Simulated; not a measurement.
**K2RbTiF6: single-point calculation**

- system: K2RbTiF6 (I4/mmm, 10 atoms in the cell)
- method: DFT PBE, scalar-relativistic, plane waves, PAW, spin-polarised

The structure derives from a Materials Project entry. Figures and captions count atoms from 1; the log counts them from 0 in places.

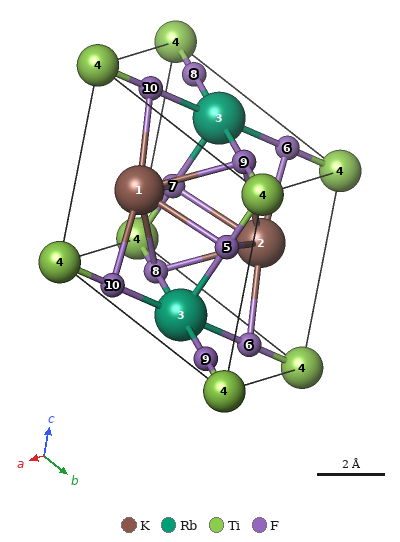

Figure 1. The structure (ball-and-stick view of the cell of the calculation, seen slightly off an axis; atoms are numbered from 1 in the order of the input). An atom can appear more than once, as a periodic image.

## Input
```yaml
crystal:
  lattice:
    - [-3.2342706093, 3.2342706093, 4.4995076]
    - [3.2342706093, -3.2342706093, 4.4995076]
    - [3.2342706093, 3.2342706093, -4.4995076]
  atoms:
    - { symbol: K, position: [0.75, 0.25, 0.5] }
    - { symbol: K, position: [0.25, 0.75, 0.5] }
    - { symbol: Rb, position: [0.5, 0.5, 0.0] }
    - { symbol: Ti, position: [0.0, 0.0, 0.0], spin: 0.7 }
    - { symbol: F, position: [0.78203659, 0.78203659, 0.56407318], spin: 0.01 }
    - { symbol: F, position: [0.21796341, 0.78203659, 0.0], spin: 0.01 }
    - { symbol: F, position: [0.21796341, 0.21796341, 0.43592682], spin: 0.01 }
    - { symbol: F, position: [0.21364921, 0.21364921, 0.0], spin: -0.01 }
    - { symbol: F, position: [0.78635079, 0.78635079, 0.0], spin: -0.01 }
    - { symbol: F, position: [0.78203659, 0.21796341, 0.0], spin: 0.01 }
magnetization:
  spin_polarized: true
basis:
  ecutwfc: 420
  fft_grid_basis: typed
kpoints:
  mp_grid: { grid: [6, 6, 6] }
hamiltonian:
  xc: pbe
  pseudopotentials: { kind: paw }
scf:
  occupations: { method: gaussian, width: 0.05 }
output:
  forces: true
  stress: true
  eigenvalues: true
  bader: true
  write_density: true
  volumetric_format: npy
  populations: true
```

Run on 2 threads of Arm Neoverse N1, 98 GiB of memory available, shared host.

Run as:
```bash
dft run input.yaml --threads 2 --pin off --max-ram 4096MiB --backend cpu --events-out ev --progress --plain --runs-dir out
```

## The program's output
```
Engine: dft, aarch64-unknown-linux-gnu
Pseudopotentials: kind: paw
Pseudopotential: K, paw, valence charge 9, recommended cutoff 420 eV (normal), K.paw
Pseudopotential: Rb, paw, valence charge 9, recommended cutoff 420 eV (normal), Rb.paw
Pseudopotential: Ti, paw, valence charge 12, recommended cutoff 420 eV (normal), Ti.paw
Pseudopotential: F, paw, valence charge 7, recommended cutoff 420 eV (normal), F.paw
Functional definition: PBE
  parameter kappa = 0.804
  parameter beta = 0.06672455060314922
  exchange = pbe_x(kappa = kappa, mu = beta*pi^2/3)
  correlation = pbe_c(beta = beta)
Crystal: 10 atoms, lattice volume = 188.269 Å³
Basis set: ecut = 420 eV, 3695 PW (Γ), exchange–correlation on 90×90×90 points (8 copies of the dense FFT grid, shifted against one another)
Bands: 51, of which v1, the nominal top of the filled ones, is band 41 counted from 1 (40 counted from 0)
Symmetry: 16 space group operations
Space group: I4/mmm (ITA 139), of the structure as read, at distance tolerance 5.7e-5 Å
Magnetic group: BNS 139.531 (UNI 1191), of the structure as read, at distance tolerance 5.7e-5 Å
k-points: 30 of 216
Non-local potential: K, projectors of the file, l = 0: 3, l = 1: 2, l = 2: 2
Non-local potential: Rb, projectors of the file, l = 0: 3, l = 1: 2, l = 2: 2
Non-local potential: Ti, projectors of the file, l = 0: 3, l = 1: 2, l = 2: 3, l = 3: 1
Non-local potential: F, projectors of the file, l = 0: 2, l = 1: 2, l = 2: 1
PAW form: soft (Blöchl's): semilocal exchange-correlation on the pseudo side does not see the compensation charge
PAW one-centre angular grid: K, 110 points (default); XC on 64 Gauss nodes
PAW one-centre angular grid: Rb, 110 points (default); XC on 64 Gauss nodes
PAW one-centre angular grid: Ti, 590 points (default); XC on 64 Gauss nodes
PAW one-centre angular grid: F, 110 points (default); XC on 64 Gauss nodes
Initial density: superposition of atomic densities (chi_scale 0.1, normalization cell, long waves kept (reshape's long-wave potential 0.03 eV rms))
Starting moments: Σ|m| = 0.76 μB on 7 of 10 sites
Initial wavefunctions: pseudopotential atomic-orbital guess
Functional: x = pbe(κ = 0.804, μ = 0.2195149727645171), c = pbe(β = 0.06672455060314922)
SCF iter   1: F=—  HF=-13716.078313 eV  |F-HF|=—  |Δ(HF+E_count)|=         —  Δρ=7.39e-2 (↑7.39e-2 ↓6.93e-2)  dr2=3.50e1  dr2_m=8.31e-2  M=0.861 μB ∫|m|=0.955 μB  β_m=0.30  ethr=3.10e-3  ⟨swp⟩=8.3  Hψ=14509  notcnv=0  defer=17
Mixer restart at iter 1: flushing history
preconditioner: auto → Kerker (q_TF=auto, 2.371 Å⁻¹)  [metal: Δε(μ)=0.012 eV  Ē_g=7.821 eV  σ=0.050 eV  W_gap=0.14  n_scr=50 (ndim 8)  ℏωp=17.7 eV  f_vac=0.005  D(μ)=7.83/eV (n_scr^D=58)]
spin=Collinear: Kerker preconditioning applied to the charge; magnetization (m = ρ↑ − ρ↓) channel mixes plain (no charge-response kernel on spin).
SCF iter   2: F=—  HF=-13706.120655 eV  |F-HF|=—  |Δ(HF+E_count)|=    9.96e0  Δρ=3.20e-2 (↑3.20e-2 ↓2.89e-2)  dr2=9.76e0  dr2_m=3.50e-2  M=0.857 μB ∫|m|=0.948 μB  β_m=0.42  ethr=3.10e-3  ⟨swp⟩=3.2  Hψ=6503  notcnv=0  defer=287
SCF iter   3: F=—  HF=-13704.498438 eV  |F-HF|=—  |Δ(HF+E_count)|=    1.62e0  Δρ=1.40e-2 (↑1.40e-2 ↓1.25e-2)  dr2=2.22e0  dr2_m=2.11e-2  M=0.861 μB ∫|m|=0.941 μB  β_m=0.71  ethr=3.10e-3  ⟨swp⟩=4.2  Hψ=6358  notcnv=0  defer=289
SCF iter   4: F=—  HF=-13705.839236 eV  |F-HF|=—  |Δ(HF+E_count)|=    1.34e0  Δρ=8.33e-3 (↑8.33e-3 ↓4.66e-3)  dr2=2.87e-1  dr2_m=2.49e-2  M=0.989 μB ∫|m|=1.069 μB  β_m=0.85  ethr=2.74e-3  ⟨swp⟩=3.2  Hψ=6306  notcnv=0  defer=273
SCF iter   5: F=—  HF=-13705.855351 eV  |F-HF|=—  |Δ(HF+E_count)|=   1.61e-2  Δρ=3.27e-3 (↑3.27e-3 ↓2.12e-3)  dr2=3.83e-2  dr2_m=3.02e-3  M=1.000 μB ∫|m|=1.086 μB  β_m=0.79  ethr=3.54e-4  ⟨swp⟩=3.6  Hψ=6395  notcnv=0  defer=268
SCF iter   6: F=—  HF=-13705.871868 eV  |F-HF|=—  |Δ(HF+E_count)|=   1.65e-2  Δρ=1.33e-3 (↑1.33e-3 ↓9.13e-4)  dr2=1.22e-2  dr2_m=6.63e-4  M=1.000 μB ∫|m|=1.087 μB  β_m=0.90  ethr=4.73e-5  ⟨swp⟩=3.0  Hψ=6158  notcnv=0  defer=272
SCF iter   7: F=—  HF=-13705.878182 eV  |F-HF|=—  |Δ(HF+E_count)|=   6.31e-3  Δρ=4.88e-4 (↑4.88e-4 ↓4.88e-4)  dr2=2.39e-3  dr2_m=8.40e-6  M=1.000 μB ∫|m|=1.086 μB  β_m=0.88  ethr=1.51e-5  ⟨swp⟩=2.0  Hψ=5184  notcnv=0  defer=272
SCF iter   8: F=—  HF=-13705.878233 eV  |F-HF|=—  |Δ(HF+E_count)|=   5.09e-5  Δρ=2.81e-4 (↑2.81e-4 ↓2.70e-4)  dr2=7.87e-4  dr2_m=4.06e-6  M=1.000 μB ∫|m|=1.086 μB  β_m=0.94  ethr=2.95e-6  ⟨swp⟩=2.1  Hψ=5354  notcnv=0  defer=267
SCF iter   9: F=—  HF=-13705.878255 eV  |F-HF|=—  |Δ(HF+E_count)|=   2.18e-5  Δρ=1.46e-4 (↑1.46e-4 ↓1.41e-4)  dr2=2.35e-4  dr2_m=6.17e-7  M=1.000 μB ∫|m|=1.087 μB  β_m=0.97  ethr=9.72e-7  ⟨swp⟩=2.0  Hψ=4998  notcnv=0  defer=267
SCF iter  10: F=—  HF=-13705.878224 eV  |F-HF|=—  |Δ(HF+E_count)|=   3.02e-5  Δρ=4.18e-5 (↑4.18e-5 ↓3.94e-5)  dr2=2.16e-5  dr2_m=1.33e-7  M=1.000 μB ∫|m|=1.087 μB  β_m=0.98  ethr=2.90e-7  ⟨swp⟩=2.0  Hψ=5011  notcnv=0  defer=267
SCF iter  11: F=—  HF=-13705.878219 eV  |F-HF|=—  |Δ(HF+E_count)|=   4.98e-6  Δρ=1.53e-5 (↑1.53e-5 ↓1.17e-5)  dr2=1.11e-6  dr2_m=6.73e-8  M=1.000 μB ∫|m|=1.087 μB  β_m=0.99  ethr=2.67e-8  ⟨swp⟩=2.0  Hψ=5364  notcnv=0  defer=267
SCF iter  12: F=—  HF=-13705.878221 eV  |F-HF|=—  |Δ(HF+E_count)|=   1.44e-6  Δρ=3.63e-6 (↑3.63e-6 ↓3.17e-6)  dr2=1.74e-7  dr2_m=8.05e-10  M=1.000 μB ∫|m|=1.087 μB  β_m=1.00  ethr=1.37e-9  ⟨swp⟩=2.0  Hψ=5376  notcnv=0  defer=267
SCF iter  13: F=-13705.878221 eV  HF=-13705.878221 eV  |F-HF|=2.30e-9  |Δ(HF+E_count)|=   1.17e-7  Δρ=1.74e-6 (↑1.74e-6 ↓1.58e-6)  dr2=2.42e-8  dr2_m=5.57e-11  M=1.000 μB ∫|m|=1.087 μB  ethr=1.23e-10  ⟨swp⟩=12.1  Hψ=15475  notcnv=0
SCF 1 converged in 13 iterations: F = -13705.878221 eV  dr2 = 2.42e-8
  greatest PAW one-centre occupation: 0.999 electrons in one spin orbital (limit 2), on the Ti atom at site 3 (counted from 0), in its partial waves of l = 0
```

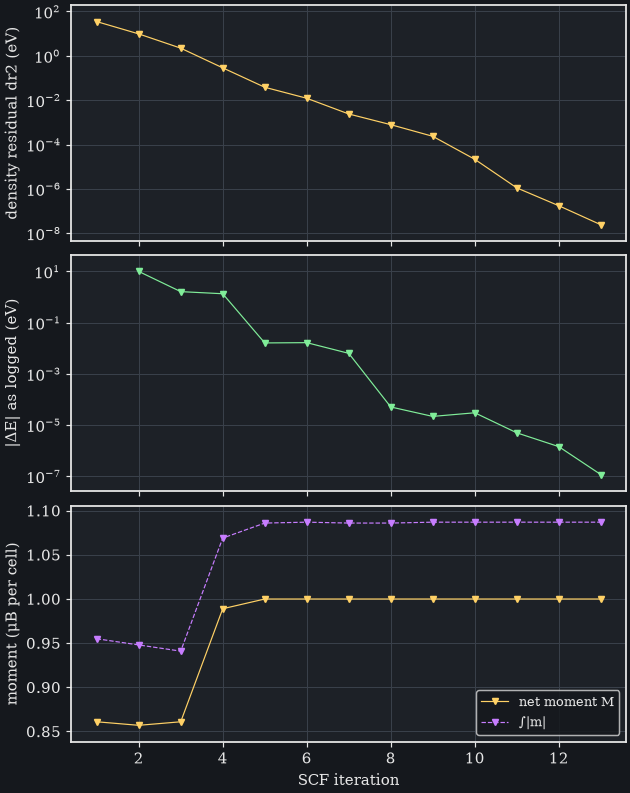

Figure 2. Convergence of the self-consistent field: density residual dr2, size of the energy change and magnetic moment against the SCF iteration. The residual falls at every step. The net moment goes from 0.9 to 1.0 μB per cell.

```
SCF converged after 13 iterations
Magnetization: 1.0000 μB (41.0000 up, 40.0000 down)
Absolute magnetization: 1.0753 μB (∫|ρ↑−ρ↓|, with the PAW one-centre terms)
Spin contamination: 0.0016 ħ² per cell (⟨S²⟩ above its minimum at these occupations)
Per-site moments (μB) at R_I (Å): [(0.0006559363616084312, 1.3288349227719725), (0.0006559363616084639, 1.3288349227719725), (5.422810603161383e-5, 1.0629609835935783), (0.68192004257709, 0.7930859014064218), (0.012129687603276474, 0.8224867197403627), (0.01212968760327646, 0.8224867197403625), (0.012129687603276467, 0.8224867197403625), (-0.008607208705413703, 0.7930859014064218), (-0.008607208705413713, 0.7930859014064219), (0.012129687603276474, 0.8224867197403625)]
Free energy (F): -13705.878221 eV
Harris-Foulkes:  -13705.878221 eV  (|F-HF|=2.30e-9)
Internal energy: -13705.878217 eV  (E = F + TS)
E sigma→0 (E₀):  -13705.878219 eV
Entropy (-TS):   -0.000004 eV (-0.000 meV/atom)
Fermi energy:    6.993929 eV
--- Per-component energies (eV) ---
  E_band       = -767.419929
  E_kinetic    = 2215.834030
  E_local      = -7321.842836  (includes V_loc(G=0)·N_el)
  E_nonlocal   = 646.615074
  E_hartree    = 2779.688123
  E_xc         = -981.286211
  E_vxc        = -1207.367425  (∫ρ·V_xc dr)
  E_paw        = -6431.539185  (= ΣΔE_a)
  E_vpaw       = -660.040074  (= ΣTr[D̂ρ^β])
  E_aug_tail   = 0.012607  (compensation charges beyond the density's cutoff)
  E_ewald      = -4613.359817
  E_smearing   = -0.000004  (= −TS)
  E_closure    = -0.000000  (closes the sum)
  Σ components = -13705.878221   (vs F -13705.878221, Δ=0.00e0)
--- Forces (eV/Å), atoms counted from 1 ---
  atom   1  K      0.00000000     0.00000000     0.00000000
  atom   2  K     -0.00000000     0.00000000    -0.00000000
  atom   3  Rb     0.00000000     0.00000000     0.00000000
  atom   4  Ti    -0.00000000     0.00000000     0.00000000
  atom   5  F     -0.05515164    -0.05515164     0.00000000
  atom   6  F     -0.05515164     0.05515164     0.00000000
  atom   7  F      0.05515164     0.05515164    -0.00000000
  atom   8  F     -0.00000000     0.00000000     0.07417178
  atom   9  F      0.00000000     0.00000000    -0.07417178
  atom  10  F      0.05515164    -0.05515164    -0.00000000
  max |Σ_I F_I| component: 6.94e-18 eV/Å
--- Stress (GPa, compression-positive) ---
        1.884949       0.000000       0.000000
        0.000000       1.884949       0.000000
        0.000000      -0.000000       1.803787
  P = ⅓ Tr σ = 1.8579 GPa (18.579 kbar)
--- Band table (eV; the first three rows and the last of 60) ---
  k-point 0 ↑: bands = ["-52.1383", "-28.8476", "-28.3586", "-28.3586", "-25.8801", "-25.8731", "-20.8325", "-18.7456", "-18.4218", "-18.1721", "-18.0715", "-17.9296", "-17.9296", "-9.3767", "-9.3767", "-9.3615", "-9.3397", "-9.3397", "-9.3162", "-5.1552", "-5.0902", "-5.0902", "-1.3679", "-0.8192", "-0.8192", "-0.7835", "-0.5714", "-0.4573", "-0.1093", "-0.1093", "-0.0018", "0.5439", "0.5439", "0.6795", "0.7021", "0.9266", "0.9266", "0.9758", "0.9758", "1.1688", "6.7587", "7.1201", "7.1201", "7.1588", "9.1370", "9.4679", "10.3236", "10.4173", "10.8357", "10.9143", "10.9143"]
  k-point 1 ↑: bands = ["-52.1383", "-28.8476", "-28.3587", "-28.3586", "-25.8794", "-25.8735", "-20.8304", "-18.7505", "-18.4225", "-18.1987", "-18.0744", "-17.9304", "-17.8970", "-9.3745", "-9.3633", "-9.3589", "-9.3436", "-9.3374", "-9.3141", "-5.1535", "-5.1163", "-5.0888", "-1.3672", "-0.8467", "-0.7748", "-0.7091", "-0.4096", "-0.4087", "-0.1314", "-0.1201", "-0.0181", "0.4439", "0.5175", "0.6639", "0.6843", "0.7223", "0.9179", "0.9450", "0.9730", "1.1302", "6.7926", "7.1201", "7.1569", "7.4923", "9.1831", "9.5632", "10.4081", "10.4769", "10.6238", "10.8756", "10.9206"]
  k-point 2 ↑: bands = ["-52.1383", "-28.8476", "-28.3587", "-28.3586", "-25.8780", "-25.8744", "-20.8283", "-18.7599", "-18.4239", "-18.2120", "-18.0571", "-17.9320", "-17.8954", "-9.3701", "-9.3536", "-9.3514", "-9.3364", "-9.3331", "-9.3100", "-5.1502", "-5.1132", "-5.0858", "-1.3676", "-0.9021", "-0.7031", "-0.6845", "-0.3997", "-0.3088", "-0.2476", "-0.1460", "-0.0522", "0.4191", "0.4843", "0.6424", "0.6700", "0.7060", "0.8535", "0.9095", "0.9672", "1.0279", "6.8472", "7.1198", "7.2164", "8.3191", "9.2038", "9.5540", "10.0963", "10.4386", "10.6366", "10.8988", "11.1293"]
  k-point 29 ↓: bands = ["-51.2801", "-28.5875", "-27.2247", "-27.2247", "-25.8765", "-25.8749", "-20.8271", "-18.7825", "-18.4305", "-18.1287", "-18.0506", "-17.8899", "-17.8899", "-9.3660", "-9.3660", "-9.3375", "-9.3299", "-9.3299", "-9.3001", "-5.1514", "-5.0798", "-5.0798", "-1.3291", "-0.7263", "-0.6024", "-0.6024", "-0.5441", "-0.4285", "-0.1852", "-0.1852", "-0.1449", "0.5677", "0.5677", "0.5967", "0.6117", "0.7526", "0.7526", "0.9515", "0.9515", "1.2187", "7.7334", "7.7334", "8.7156", "9.1687", "9.2365", "9.9295", "10.0002", "10.3692", "10.8028", "10.8878", "11.3901"]
--- Löwdin populations: 10 sites ---
  site symbol       q [e]    m [muB]
     0      K      8.1613     0.0036
     1      K      8.1613     0.0036
     2     Rb      8.1073    -0.0003
     3     Ti     10.5931     0.9427
     4      F      7.6309     0.0133
     5      F      7.6309     0.0133
     6      F      7.6309     0.0133
     7      F      7.5847    -0.0100
     8      F      7.5847    -0.0100
     9      F      7.6309     0.0133
  spilling = 0.003506 (of n_electrons = 81.000000)
--- Bader charges: 10 sites ---
  site symbol  charge [e]  shift [e]    m [muB]
     0      K      0.9175     0.0000     0.0013
     1      K      0.9175     0.0000     0.0013
     2     Rb      0.8789     0.0000     0.0018
     3     Ti      2.0819     0.0023     0.8892
     4      F     -0.8080     0.0003     0.0283
     5      F     -0.8080     0.0003     0.0283
     6      F     -0.8080     0.0003     0.0283
     7      F     -0.7820     0.0005    -0.0034
     8      F     -0.7820     0.0005    -0.0034
     9      F     -0.8080     0.0003     0.0283
  estimated error of the sums over rays = 1.8e-4 e
```

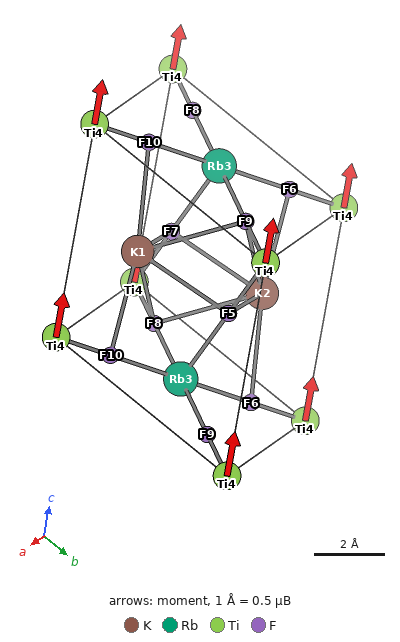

Figure 3. Magnetic moments of the sites as red arrows (ball-and-stick view of the cell of the calculation, seen slightly off an axis; atoms are numbered from 1 in the order of the input); small moments hardly show. The run is collinear, so the axis drawn is arbitrary. Site moments: Ti4 (0.68 μB). They are counted near the atoms and needn't add up to the moment of the cell.

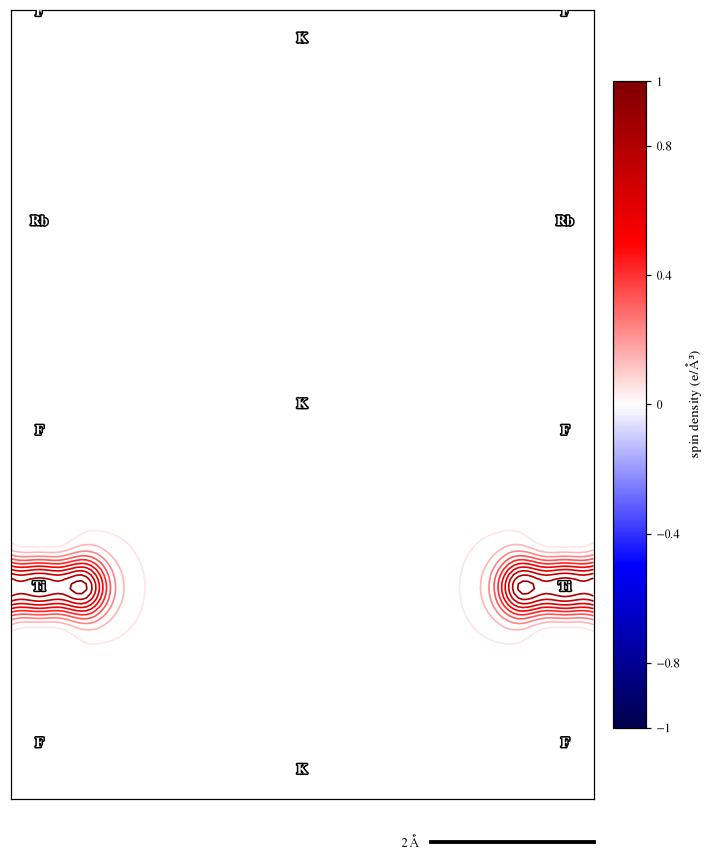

Figure 4. Spin density (up minus down) on the (100) plane of the conventional cell. Atoms in the plane: K, Rb, Ti and F. The cell of the calculation (10 atoms) carries 1.0 μB net. In a PAW calculation such maps are meaningful between the atoms, not at the nuclei.

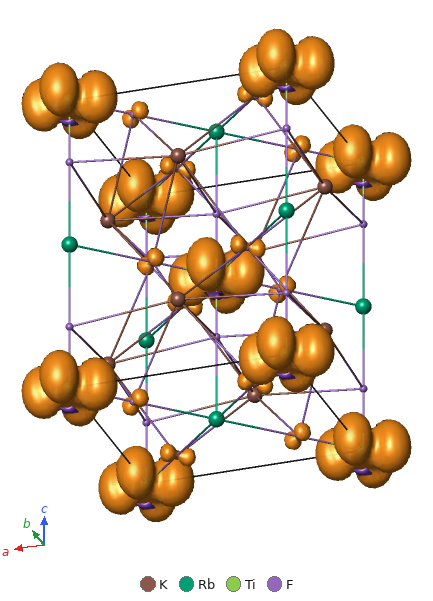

Figure 5. Isosurfaces of the spin density at +0.03 (orange) and −0.03 e/Å³ (purple), seen at an oblique angle. Sticks mark near contacts. The outline is the cell set on symmetry axes. The cell of the calculation (10 atoms) carries 1.0 μB net.

## Summary

```tsv
quantity	value
outcome	converged
space group (tolerance 0.01 Å)	I4/mmm (139)
electrons treated	81
free energy	−13705.8782 eV
Fermi energy	6.994 eV
gap on the k-point mesh	0.25 eV
net moment of the cell	1.00 μB
integrated absolute moment	1.08 μB
pressure	1.86 GPa
largest force (length of the vector)	0.078 eV/Å
wall time	1.8 min (CPU time 3.5 min)
peak memory	0.76 GiB
```
